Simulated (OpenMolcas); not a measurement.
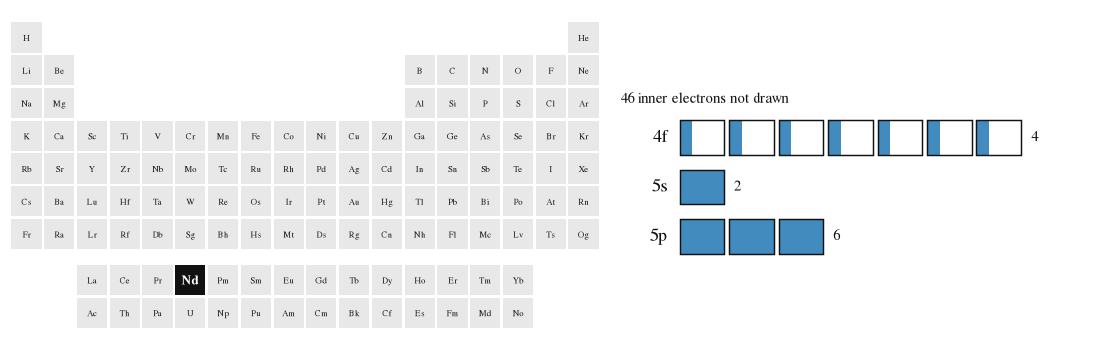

Left, the place of neodymium in the periodic table; right, the outer shells of the leading configuration of the lowest level: a box for each of the 2l + 1 orbitals, shaded by the share of the shell that is filled, with the electron count at the right.

## Multiconfigurational calculation for Nd²⁺ (part 1 of 2)

System: Nd²⁺, among 8 point charges of −1.5 e at 2.75 Å, cube (Oh), whose field is part of the energies.
Method: state-averaged CASSCF, active space 4 electrons in the shell 4f, basis ANO-RCC-VDZP, DKH2 scalar Hamiltonian, spin-orbit coupling by RASSI with atomic mean-field integrals (OpenMolcas).

## Input
```
&GATEWAY
Coord
1

Nd 0.0 0.0 0.0
Basis=ANO-RCC-VDZP
Group=XYZ
NoMove
AngMom=0.0 0.0 0.0
AMFI
XField
4 Angstrom 0
1.587713 1.587713 1.587713 -1.500000
1.587713 1.587713 -1.587713 -1.500000
1.587713 -1.587713 1.587713 -1.500000
1.587713 -1.587713 -1.587713 -1.500000
&SEWARD
&RASSCF
FileOrb=start.orb
Symmetry=1
Spin=5
nActEl=4 0 0
Inactive=15 12
Ras2=0 7
CIRoot=35 35 1
SDav=35
CIMx=300
Iter=120 100
PrWF=0.3
OrbListing=Nothing
MaxOrb=0
>>> COPY $Project.JobIph JOB001
&RASSCF
FileOrb=start.orb
Symmetry=1
Spin=3
nActEl=4 0 0
Inactive=15 12
Ras2=0 7
CIRoot=162 162 1
SDav=210
CIMx=300
Iter=120 100
PrWF=0.3
OrbListing=Nothing
MaxOrb=0
CIOnly
>>> COPY $Project.JobIph JOB002
&RASSCF
FileOrb=start.orb
Symmetry=1
Spin=1
nActEl=4 0 0
Inactive=15 12
Ras2=0 7
CIRoot=162 162 1
SDav=196
CIMx=300
Iter=120 100
PrWF=0.3
OrbListing=Nothing
MaxOrb=0
CIOnly
>>> COPY $Project.JobIph JOB003
&RASSI
NrOfJobIphs=3 33 106 31
1 2 3 4 5 6 7 8 9 10 11 12 13 14 15 16 17 18 19 20 21 22 23 24 25 26 27
28 29 30 31 32 33
1 2 3 4 5 6 7 8 9 10 11 12 13 14 15 16 17 18 19 20 21 22 23 24 25 26 27
28 29 30 31 32 33 34 35 36 37 38 39 40 41 42 43 44 45 46 47 48 49 50 51
52 53 54 55 56 57 58 59 60 61 62 63 64 65 66 67 68 69 70 71 72 73 74 75
76 77 78 79 80 81 82 83 84 85 86 87 88 89 90 91 92 93 94 95 96 97 98 99
100 101 102 103 104 105 106
1 2 3 4 5 6 7 8 9 10 11 12 13 14 15 16 17 18 19 20 21 22 23 24 25 26 27
28 29 30 31
IphNames
JOB001
JOB002
JOB003
EJob
SpinOrbit
DIPRint=1.0
SOCoupling=1000.0
Subsets=2
Property=9
'ANGMOM' 1 'ANGMOM' 2 'ANGMOM' 3 'MLTPL  1' 1 'MLTPL  1' 2 'MLTPL  1' 3
'AMFI' 1 'AMFI' 2 'AMFI' 3
SOProperty=3
'ANGMOM' 1 'ANGMOM' 2 'ANGMOM' 3
```

The file start.orb holds starting orbitals from an earlier step. A driver script formed the levels outside the program, from RASSI's spin-orbit matrix and the active-space energies, averaged over the components of each term or state.

Run as:
```bash
OMP_NUM_THREADS=1 MOLCAS_MEM=2252 MOLCAS_PROJECT=a pymolcas a.inp > a.log  # once for each step of the input, in one work folder
```

## Log (extracts)
```
--- SEWARD ---
Basis set label: ND.ANO-RCC...7S6P4D2F1G.

      Electronic valence basis set:
      ------------------
      Associated Effective Charge  60.000000 au
      Associated Actual Charge     60.000000 au
      Nuclear Model: Point charge

      Shell  nPrim  nBasis  Cartesian Spherical Contaminant
         s      25       7        X
         p      22       6        X
         d      15       4                 X
         f      11       2                 X
         g       4       1                 X
                  Relativistic Douglas-Kroll-Hess integrals:
                    - DKH order of Hamiltonian: 2
                    - DKH order of Properties : 0
                  Atomic mean-field integrals
--- RASSCF ---
Wave function specifications:
      -----------------------------

      Number of closed shell electrons          54
      Number of electrons in active shells       4
      Max number of holes in RAS1 space          0
      Max nr of electrons in RAS3 space          0
      Number of inactive orbitals               27
      Number of active orbitals                  7
      Number of secondary orbitals              34
      Spin quantum number                      2.0
      State symmetry                             1
Orbital specifications:
      -----------------------

      Symmetry species                           1   2
                                                ag  au
      Frozen orbitals                            0   0
      Inactive orbitals                         15  12
      Active orbitals                            0   7
      RAS1 orbitals                              0   0
      RAS2 orbitals                              0   7
      RAS3 orbitals                              0   0
      Secondary orbitals                        21  13
      Deleted orbitals                           0   0
      Number of basis functions                 36  32
      Number of CSFs                            35
      Number of root(s) required                35
      Iter CI   SX   CI       RASSCF       Energy    max ROT     max BLB   max BLB  Level Ln srch  Step   QN
          iter iter root      energy       change     param      element    value   shift minimum  type update
 Nr of preliminary CI iterations:   1
      Total energies have been shifted. Add                -9000.00 au
        1   1    9    0  -620.01690365    0.00E+00  -3.32E-02   14  27 1  4.28E-02*  0.83   0.00    SX    NO
        2   1    9    0  -620.02589936   -9.00E-03*  9.04E-03   12  25 1 -2.57E-02*  0.74   0.00    SX    NO
        3   1    8    0  -620.02684485   -9.45E-04*  7.97E-03   15  16 1  4.54E-03*  0.76   0.00    SX    NO
        4   1    8    0  -620.02702272   -1.78E-04*  5.59E-03   15  16 1  3.31E-03*  0.75   0.00    SX    NO
        5   1    7    0  -620.02708091   -5.82E-05*  1.21E-02   12  22 2  1.21E-03*  0.76   1.95    QN   YES
        6   1    7    0  -620.02713583   -5.49E-05*  5.82E-03   15  16 1 -1.18E-03*  0.75   1.36    QN   YES
        7   1    7    0  -620.02714616   -1.03E-05*  2.24E-03   15  16 1 -9.70E-04*  0.75   1.37    QN   YES
        8   1    7    0  -620.02714889   -2.73E-06*  6.15E-04   12  22 2 -3.76E-04*  0.75   1.41    QN   YES
        9   1    6    0  -620.02714950   -6.15E-07*  1.40E-04   12  22 2 -1.01E-04*  0.75   1.20    QN   YES
       10   1    6    0  -620.02714956   -5.26E-08*  4.57E-05   15  16 1  6.54E-05   0.75   1.24    QN   YES
       11   1    5    0  -620.02714956   -5.58E-09  -6.37E-06   15  16 1  2.16E-05   0.75   1.23    QN   YES
      Convergence after 11 iterations
       12   1    5    0  -620.02714956   -5.44E-10  -6.37E-06   12  25 2 -2.39E-06   0.75   1.23    QN   YES
      Natural orbitals and occupation numbers for root  1
      sym 2:   0.590734   0.262965   0.405277   0.926637   0.410041   0.810377   0.593970
      Natural orbitals and occupation numbers for root  2
      sym 2:   0.689892   0.262965   0.805453   0.259995   0.801691   0.494349   0.685655
      Natural orbitals and occupation numbers for root  3
      sym 2:   0.661869   0.176000   0.368221   0.318263   0.943165   0.670235   0.862248
::    RASSCF root number  1 Total energy:  -9620.08851147
::    RASSCF root number  2 Total energy:  -9620.08851147
::    RASSCF root number  3 Total energy:  -9620.08842611
::    RASSCF root number  4 Total energy:  -9620.08842611
::    RASSCF root number  5 Total energy:  -9620.08842611
::    RASSCF root number  6 Total energy:  -9620.08750354
::    RASSCF root number  7 Total energy:  -9620.08727901
::    RASSCF root number  8 Total energy:  -9620.08727901
::    RASSCF root number  9 Total energy:  -9620.08727901
::    RASSCF root number 10 Total energy:  -9620.08706164
::    RASSCF root number 11 Total energy:  -9620.08706164
::    RASSCF root number 12 Total energy:  -9620.08706164
::    RASSCF root number 13 Total energy:  -9620.08683995
::    RASSCF root number 14 Total energy:  -9620.02768675
::    RASSCF root number 15 Total energy:  -9620.02768675
::    RASSCF root number 16 Total energy:  -9620.02768675
::    RASSCF root number 17 Total energy:  -9620.02723544
::    RASSCF root number 18 Total energy:  -9620.02707113
::    RASSCF root number 19 Total energy:  -9620.02707113
::    RASSCF root number 20 Total energy:  -9620.02707113
::    RASSCF root number 21 Total energy:  -9620.02573678
::    RASSCF root number 22 Total energy:  -9619.99400917
::    RASSCF root number 23 Total energy:  -9619.99400917
::    RASSCF root number 24 Total energy:  -9619.99400917
::    RASSCF root number 25 Total energy:  -9619.99208187
::    RASSCF root number 26 Total energy:  -9619.99208187
::    RASSCF root number 27 Total energy:  -9619.99181055
::    RASSCF root number 28 Total energy:  -9619.99181055
::    RASSCF root number 29 Total energy:  -9619.99181055
::    RASSCF root number 30 Total energy:  -9619.99137571
--- RASSCF ---
Wave function specifications:
      -----------------------------

      Number of closed shell electrons          54
      Number of electrons in active shells       4
      Max number of holes in RAS1 space          0
      Max nr of electrons in RAS3 space          0
      Number of inactive orbitals               27
      Number of active orbitals                  7
      Number of secondary orbitals              34
      Spin quantum number                      1.0
      State symmetry                             1
Orbital specifications:
      -----------------------

      Symmetry species                           1   2
                                                ag  au
      Frozen orbitals                            0   0
      Inactive orbitals                         15  12
      Active orbitals                            0   7
      RAS1 orbitals                              0   0
      RAS2 orbitals                              0   7
      RAS3 orbitals                              0   0
      Secondary orbitals                        21  13
      Deleted orbitals                           0   0
      Number of basis functions                 36  32
      Number of CSFs                           210
      Number of root(s) required               162
      Iter CI   SX   CI       RASSCF       Energy    max ROT     max BLB   max BLB  Level Ln srch  Step   QN
          iter iter root      energy       change     param      element    value   shift minimum  type update
 Nr of preliminary CI iterations:   1
        1   1    0    0 -9619.94541311    0.00E+00   0.00E+00   16  29 2 -7.47E-03*  0.00   0.00    SX    NO
      Natural orbitals and occupation numbers for root  1
      sym 2:   0.556662   0.558983   0.584426   0.593661   0.584426   0.565178   0.556663
      Natural orbitals and occupation numbers for root  2
      sym 2:   0.554014   0.558981   0.594675   0.584349   0.584699   0.556742   0.566540
      Natural orbitals and occupation numbers for root  3
      sym 2:   0.554013   0.558981   0.594675   0.584346   0.566540   0.556742   0.584702
::    RASSCF root number  1 Total energy:  -9620.01625358
::    RASSCF root number  2 Total energy:  -9620.01625358
::    RASSCF root number  3 Total energy:  -9620.01625358
::    RASSCF root number  4 Total energy:  -9620.01623209
::    RASSCF root number  5 Total energy:  -9620.01620525
::    RASSCF root number  6 Total energy:  -9620.01620525
::    RASSCF root number  7 Total energy:  -9620.01620525
::    RASSCF root number  8 Total energy:  -9620.01617868
::    RASSCF root number  9 Total energy:  -9620.01617868
::    RASSCF root number 10 Total energy:  -9620.01588012
::    RASSCF root number 11 Total energy:  -9620.01588012
::    RASSCF root number 12 Total energy:  -9620.01588012
::    RASSCF root number 13 Total energy:  -9620.01581587
::    RASSCF root number 14 Total energy:  -9620.01581587
::    RASSCF root number 15 Total energy:  -9620.01581587
::    RASSCF root number 16 Total energy:  -9619.99720205
::    RASSCF root number 17 Total energy:  -9619.99720205
::    RASSCF root number 18 Total energy:  -9619.99720205
::    RASSCF root number 19 Total energy:  -9619.99649919
::    RASSCF root number 20 Total energy:  -9619.99649919
::    RASSCF root number 21 Total energy:  -9619.99649919
::    RASSCF root number 22 Total energy:  -9619.99541649
::    RASSCF root number 23 Total energy:  -9619.99541649
::    RASSCF root number 24 Total energy:  -9619.99506751
::    RASSCF root number 25 Total energy:  -9619.99506751
::    RASSCF root number 26 Total energy:  -9619.99506751
::    RASSCF root number 27 Total energy:  -9619.98939951
::    RASSCF root number 28 Total energy:  -9619.98889865
::    RASSCF root number 29 Total energy:  -9619.98889865
::    RASSCF root number 30 Total energy:  -9619.98889865
--- RASSCF ---
Wave function specifications:
      -----------------------------

      Number of closed shell electrons          54
      Number of electrons in active shells       4
      Max number of holes in RAS1 space          0
      Max nr of electrons in RAS3 space          0
      Number of inactive orbitals               27
      Number of active orbitals                  7
      Number of secondary orbitals              34
      Spin quantum number                      0.0
      State symmetry                             1
Orbital specifications:
      -----------------------

      Symmetry species                           1   2
                                                ag  au
      Frozen orbitals                            0   0
      Inactive orbitals                         15  12
      Active orbitals                            0   7
      RAS1 orbitals                              0   0
      RAS2 orbitals                              0   7
      RAS3 orbitals                              0   0
      Secondary orbitals                        21  13
      Deleted orbitals                           0   0
      Number of basis functions                 36  32
      Number of CSFs                           196
      Number of root(s) required               162
      Iter CI   SX   CI       RASSCF       Energy    max ROT     max BLB   max BLB  Level Ln srch  Step   QN
          iter iter root      energy       change     param      element    value   shift minimum  type update
 Nr of preliminary CI iterations:   1
        1   1    0    0 -9619.88464890    0.00E+00   0.00E+00   16  29 2 -1.28E-02*  0.00   0.00    SX    NO
      Natural orbitals and occupation numbers for root  1
      sym 2:   0.801241   0.305032   0.558937   0.272918   0.560282   0.699900   0.801689
      Natural orbitals and occupation numbers for root  2
      sym 2:   0.734646   0.305032   0.368488   0.657866   0.367170   0.832628   0.734170
      Natural orbitals and occupation numbers for root  3
      sym 2:   0.812075   0.310365   0.604460   0.185619   0.604509   0.670889   0.812082
::    RASSCF root number  1 Total energy:  -9619.97250174
::    RASSCF root number  2 Total energy:  -9619.97250174
::    RASSCF root number  3 Total energy:  -9619.97248351
::    RASSCF root number  4 Total energy:  -9619.97248351
::    RASSCF root number  5 Total energy:  -9619.97248351
::    RASSCF root number  6 Total energy:  -9619.97232296
::    RASSCF root number  7 Total energy:  -9619.97221081
::    RASSCF root number  8 Total energy:  -9619.97221081
::    RASSCF root number  9 Total energy:  -9619.97221081
::    RASSCF root number 10 Total energy:  -9619.97219649
::    RASSCF root number 11 Total energy:  -9619.97219649
::    RASSCF root number 12 Total energy:  -9619.97219649
::    RASSCF root number 13 Total energy:  -9619.97209593
::    RASSCF root number 14 Total energy:  -9619.97209593
::    RASSCF root number 15 Total energy:  -9619.97199553
::    RASSCF root number 16 Total energy:  -9619.97199553
::    RASSCF root number 17 Total energy:  -9619.97199553
::    RASSCF root number 18 Total energy:  -9619.95930609
::    RASSCF root number 19 Total energy:  -9619.95930609
::    RASSCF root number 20 Total energy:  -9619.95930609
::    RASSCF root number 21 Total energy:  -9619.95895649
::    RASSCF root number 22 Total energy:  -9619.95895649
::    RASSCF root number 23 Total energy:  -9619.95101404
::    RASSCF root number 24 Total energy:  -9619.95011048
::    RASSCF root number 25 Total energy:  -9619.95011048
::    RASSCF root number 26 Total energy:  -9619.95011048
::    RASSCF root number 27 Total energy:  -9619.94944607
::    RASSCF root number 28 Total energy:  -9619.94944606
::    RASSCF root number 29 Total energy:  -9619.94701860
::    RASSCF root number 30 Total energy:  -9619.94701860
```

(Continued in part 2.) Outcome of the run: converged.

Cost: the OpenMolcas run behind this took 66 s of wall time on one thread of Arm Neoverse V1. The host was shared, so the time is rough.
